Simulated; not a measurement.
**BN (singlet): one geometry, many settings**

What do other methods and options give for BN (singlet) at this geometry, and how long do they take?

Program: an electronic-structure code, Gaussian basis. Level of theory: the settings change from run to run. These are calculated values, not measurements.

15 further runs of the same task are left out: 5 that didn't finish, 10 set aside as unsound or not needed. Runs told in other sessions of the task aren't counted.

## 1. What is computed

The geometry is a PBE0/def2-TZVP stationary point (not a proven minimum) of the parent state, kept for this charge and spin.

2 atoms, charge 0, spin multiplicity 1.

Atoms are counted from 1 here; the program's logs count them from 0.

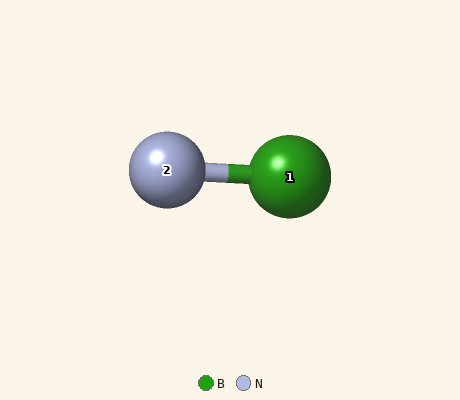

The geometry (boron green, nitrogen light blue); atoms are numbered from 1 in the order of the file.

## 2. HF/cc-pVTZ

in.yaml

```yaml
crystal:
  periodic: [false, false, false]
  atoms:
    - {symbol: B, position_ang: [0.000000, 0.000000, 0.000000]}
    - {symbol: N, position_ang: [0.000000, 0.000000, 1.315453]}
basis:
  gaussian: {orbitals: cc-pVTZ}
magnetization: {spin_polarized: false}
hamiltonian: {xc: hf}
output: {forces: true, orbitals: {seedname: orbitals}}
```

On the command line:

```bash
> dft run in.yaml --threads 1 --pin off --events-out ev --progress --plain --max-ram 2393MiB
```

Log:

```text
Functional definition: HF
  name "HF"
  cite "Fock, Z. Phys. 61, 126 (1930) doi:10.1007/BF01340294"
  parent pbe
  exchange = exact_x
  correlation = 0
472 factors; their error is unknown
mean field evaluation 1: about -2142.2999 eV, gradient 4.2e1 eV
mean field evaluation 2: about -2134.3534 eV, gradient 7.2e1 eV
mean field evaluation 4: about -2146.9392 eV, gradient 9.1e-1 eV
mean field evaluation 8: about -2146.9756 eV, gradient 1.7e-1 eV
mean field evaluation 16: about -2147.0441 eV, gradient 2.9e0 eV
mean field evaluation 32: about -2146.9766 eV, gradient 9.7e-2 eV
mean field evaluation 64: about -2146.7483 eV, gradient 2.6e-1 eV
mean field evaluation 96: about -2147.1986 eV, gradient 2.2e-1 eV
mean field evaluation 128: about -2147.1987 eV, gradient 3.0e-5 eV
mean field -2147.19872177 eV, -78.9080976016 hartree, gradient 3.0e-5 eV, S^2 0.000000; 8 other end points of the search recorded, 0 dependent functions left out
the calculation of the forces begins
reference -2147.19872177 eV, -78.9080976016 hartree; 6, 6 occupied and 54, 54 virtual orbitals, 472 factors
Total energy: -2147.19872177 eV, -78.9080976016 hartree
Atom 0 at     0.000000     0.000000     0.000000 Å, force     0.000001    -0.000000     0.295061 eV/Å
Atom 1 at     0.000000     0.000000     1.315453 Å, force    -0.000001     0.000000    -0.295061 eV/Å
Dipole moment:     0.447388     0.000000    -0.392846 e Å
```

Run time: 0.57 s. Hardware: 1 thread of AMD EPYC 7B13, shared host.

## 3. NEVPT4(SD)(10,5)/6-31G*

in.yaml

```yaml
crystal:
  periodic: [false, false, false]
  atoms:
    - {symbol: B, position_ang: [0.000000, 0.000000, 0.000000]}
    - {symbol: N, position_ang: [0.000000, 0.000000, 1.315453]}
basis:
  gaussian: {orbitals: "6-31G*", fitting: {mean_field: def2-universal-jkfit}}
correlation: {method: fic_nevpt4_sd, electrons: all, active_space: {window: {electrons: 10, orbitals: 5}}}
scf: {lower_state_search: full}
```

The command is unchanged.

Log (excerpt; [...] marks lines left out):

```text
Functional definition: HF
  name "HF"
  cite "Fock, Z. Phys. 61, 126 (1930) doi:10.1007/BF01340294"
  parent pbe
[...]
152 factors; integrals over basis functions are off by at most 7.4e-2 eV
[...]
mean field -2146.46445563 eV, -78.8811138185 hartree, gradient 2.8e-6 eV, S^2 0.000000; 12 other end points of the search recorded, 0 dependent functions left out; unrestricted orbitals would lower it
reference -2146.31006968 eV, -78.8754402396 hartree; 6, 6 occupied and 24, 24 virtual orbitals, 152 factors
state -2146.46445563 eV, -78.8811138185 hartree
state -2146.46445563 eV, -78.8811138185 hartree; corrected -2153.77111110 eV, -79.1496284543 hartree
WARN: 5 active orbitals are nearly empty or full. The corrections depend on them more than the energy does, and are more stable in an active space without them
Total energy: -2153.77111110 eV, -79.1496284543 hartree
```

Wall time 0.54 s (1 thread of AMD EPYC 7B13, shared host).

From the report: 1 determinant; active occupations 2.00, 2.00, 2.00, 2.00, 2.00. The report marks this result as in doubt.

## 4. BCCD on RHF/def2-SVP

in.yaml

```yaml
crystal:
  periodic: [false, false, false]
  atoms:
    - {symbol: B, position_ang: [0.000000, 0.000000, 0.000000]}
    - {symbol: N, position_ang: [0.000000, 0.000000, 1.315453]}
basis:
  gaussian: {orbitals: def2-SVP, point_charges: [{charge: -1.00, position_ang: [3.516, -0.085, 0.984]}]}
magnetization: {spin_polarized: false}
correlation: {method: bccd, electrons: valence}
accuracy: high
```

Launched as before.

Log (excerpt; [...] marks lines left out):

```text
Functional definition: HF
  name "HF"
  cite "Fock, Z. Phys. 61, 126 (1930) doi:10.1007/BF01340294"
  parent pbe
[...]
558 factors; integrals over basis functions are off by at most 3.0e-9 eV
[...]
mean field -2145.27327930 eV, -78.8373388957 hartree, gradient 1.4e-8 eV, S^2 0.000000; 12 other end points of the search recorded, 0 dependent functions left out; unrestricted orbitals would lower it
determinant -2145.27327930 eV, -78.8373388957 hartree, with singles and doubles -2152.52238995 eV, -79.1037387984 hartree
determinant -2144.40062865 eV, -78.8052695760 hartree, with singles and doubles -2149.91133010 eV, -79.0077841191 hartree
determinant -2144.33865876 eV, -78.8029922246 hartree, with singles and doubles -2149.90834792 eV, -79.0076745260 hartree
determinant -2144.19683911 eV, -78.7977804483 hartree, with singles and doubles -2152.31653395 eV, -79.0961737301 hartree
determinant -2145.27327930 eV, -78.8373388957 hartree, with singles and doubles -2152.75847034 eV, -79.1124145928 hartree
determinant -2144.19683911 eV, -78.7977804483 hartree, with singles and doubles -2152.56556915 eV, -79.1053256051 hartree
[...]
unrestricted determinant -2147.79603934 eV, -78.9300486174 hartree, S^2 1.2533
2 core orbitals not correlated: weight in the atoms' cores, before any rotation towards them, 1.000 or more for the frozen orbitals, at most 0.000 for the correlated occupied ones
reference -2145.27327930 eV, -78.8373388957 hartree; 4, 4 occupied and 22, 22 virtual orbitals, 558 factors
second order -5.77760619 eV of doubles, -0.00000000 eV of singles
cycle   1  -4.11780478 eV  change     3.4e0 eV  update   5.0e-1
[...]
cycle  36  -7.23192638 eV  change   8.8e-10 eV  update  2.6e-10
WARN: the results are in doubt because among natural orbitals full CI differs from the method by -0.406 eV
Total energy: -2152.50520567 eV, -79.1031072880 hartree
In doubt: among natural orbitals full CI differs from the method by -0.406 eV
```

It took 1.8 s on 1 thread of AMD EPYC 7B13, shared host.

From the report: correlation -7.2319 eV; largest double amplitude 0.20. Mind the lines of doubt at the end of the log.

## 5. BCCD(T) on RHF/cc-pVTZ

in.yaml

```yaml
crystal:
  periodic: [false, false, false]
  atoms:
    - {symbol: B, position_ang: [0.000000, 0.000000, 0.000000]}
    - {symbol: N, position_ang: [0.000000, 0.000000, 1.315453]}
basis:
  gaussian: {orbitals: cc-pVTZ, point_charges: [{charge: 1.00, position_ang: [4.923, -0.979, -0.726]}]}
magnetization: {spin_polarized: false}
hamiltonian: {pseudopotentials: {relativity: none}}
correlation: {method: bccd_t, electrons: outside_noble_gas}
scf: {lower_state_search: off}
output: {forces: true}
```

The command is unchanged.

Log (excerpt; [...] marks lines left out):

```text
Functional definition: HF
  name "HF"
  cite "Fock, Z. Phys. 61, 126 (1930) doi:10.1007/BF01340294"
  parent pbe
[...]
366 factors; integrals over basis functions are off by at most 9.3e-4 eV
[...]
mean field -2147.39616754 eV, -78.9153535995 hartree, gradient 3.0e-6 eV, S^2 0.000000; 0 other end points of the search recorded, 0 dependent functions left out; unrestricted orbitals would lower it
2 core orbitals not correlated: weight in the atoms' cores, before any rotation towards them, 1.000 or more for the frozen orbitals, at most 0.000 for the correlated occupied ones
reference -2147.39616754 eV, -78.9153535995 hartree; 4, 4 occupied and 54, 54 virtual orbitals, 366 factors
second order -7.51714214 eV of doubles, -0.00000000 eV of singles
cycle   1  -7.52566698 eV  change   -8.5e-3 eV  update   1.9e-1
[...]
cycle  36  -8.56426594 eV  change   -9.4e-8 eV  update   5.9e-8
perturbative correction -0.95836230 eV, -0.0352191649 hartree
[...]
the multipliers restart with 30 DIIS vectors
Total energy: -2156.91879577 eV, -79.2653037326 hartree
Atom 0 at     0.000000     0.000000     0.000000 Å, force    -0.163861     0.032586     1.656245 eV/Å
Atom 1 at     0.000000     0.000000     1.315453 Å, force     0.176719    -0.035143    -1.705361 eV/Å
Dipole moment:    -0.145424     0.028919    -0.357760 e Å
Checks for a lower state left out: starts, cluster_reference, orbital_swaps, neighbouring_geometries, increment
```

Wall time 14 s (1 thread of AMD EPYC 7B13, shared host).

From the report: correlation -9.5226 eV; largest double amplitude 0.20.

## 6. CCSDT on RHF/aug-cc-pVDZ

in.yaml

```yaml
crystal:
  periodic: [false, false, false]
  atoms:
    - {symbol: B, position_ang: [0.000000, 0.000000, 0.000000]}
    - {symbol: N, position_ang: [0.000000, 0.000000, 1.315453]}
basis:
  gaussian: {orbitals: aug-cc-pVDZ}
magnetization: {spin_polarized: false}
correlation: {method: ccsdt, electrons: valence, diis_vectors: 2}
accuracy: high
scf: {lower_state_search: full}
output: {forces: true}
```

The command is unchanged.

Log (excerpt; [...] marks lines left out):

```text
Functional definition: HF
  name "HF"
  cite "Fock, Z. Phys. 61, 126 (1930) doi:10.1007/BF01340294"
  parent pbe
[...]
810 factors; integrals over basis functions are off by at most 2.7e-9 eV
[...]
mean field -2146.83989468 eV, -78.8949109493 hartree, gradient 4.4e-8 eV, S^2 0.000000; 12 other end points of the search recorded, 0 dependent functions left out; unrestricted orbitals would lower it
[...]
determinant -2146.83989468 eV, -78.8949109493 hartree, with singles and doubles -2154.65970693 eV, -79.1822837489 hartree
determinant -2146.64172101 eV, -78.8876282011 hartree, with singles and doubles -2154.80578690 eV, -79.1876520888 hartree
determinant -2146.36326143 eV, -78.8773950002 hartree, with singles and doubles -2152.14906037 eV, -79.0900191896 hartree
determinant -2146.83989468 eV, -78.8949109493 hartree, with singles and doubles -2154.91320338 eV, -79.1915995714 hartree
determinant -2146.64172101 eV, -78.8876282011 hartree, with singles and doubles -2154.76770016 eV, -79.1862524267 hartree
[...]
unrestricted determinant -2149.70194132 eV, -79.0000892232 hartree, S^2 1.2158
2 core orbitals not correlated: weight in the atoms' cores, before any rotation towards them, 1.000 or more for the frozen orbitals, at most 0.000 for the correlated occupied ones
reference -2146.64172101 eV, -78.8876282011 hartree; 4, 4 occupied and 40, 40 virtual orbitals, 810 factors
second order -8.41016849 eV of doubles, -0.00000000 eV of singles
cycle   1  -7.00714300 eV  change     1.4e0 eV  update   2.5e-1
[...]
cycle  55  -8.86632084 eV  change  -2.0e-10 eV  update  2.6e-10
[...]
Total energy: -2155.50804185 eV, -79.2134594822 hartree
Atom 0 at     0.000000     0.000000     0.000000 Å, force     0.000000    -0.000000     1.139543 eV/Å
Atom 1 at     0.000000     0.000000     1.315453 Å, force    -0.000000     0.000000    -1.139543 eV/Å
Dipole moment:    -0.000000     0.000000    -0.426167 e Å
```

Run time: 48 s. Hardware: 1 thread of AMD EPYC 7B13, shared host; peak memory 0.31 GiB.

From the report: correlation -8.8663 eV; T1 0.071; largest double amplitude 0.31.

## 7. All runs side by side

 † marks a result that the program doubts.

```tsv
level	correlated	functions	energy (eV)	time
HF/cc-pVTZ		60	-2147.1987	0.57 s
NEVPT4(SD)(10,5)/6-31G* †	all	30	-2153.7711	0.54 s
BCCD on RHF/def2-SVP (beside a point charge) †	valence	28	-2152.5052	1.8 s
BCCD(T) on RHF/cc-pVTZ (beside a point charge)	outside noble gas	60	-2156.9188	14 s
CCSDT on RHF/aug-cc-pVDZ	valence	46	-2155.5080	48 s
```

## 8. Outcome

| quantity | value |
| --- | --- |
| runs | 5 |
| quickest | NEVPT4(SD)(10,5)/6-31G* †, 0.54 s |
| slowest | CCSDT on RHF/aug-cc-pVDZ, 48 s |

What this shows: Total energies in different bases, with other cores or another treatment of relativity can't be set against each other. CCSDT on RHF/aug-cc-pVDZ took 88 times as long as NEVPT4(SD)(10,5)/6-31G* †; the jobs differ in more than the method.
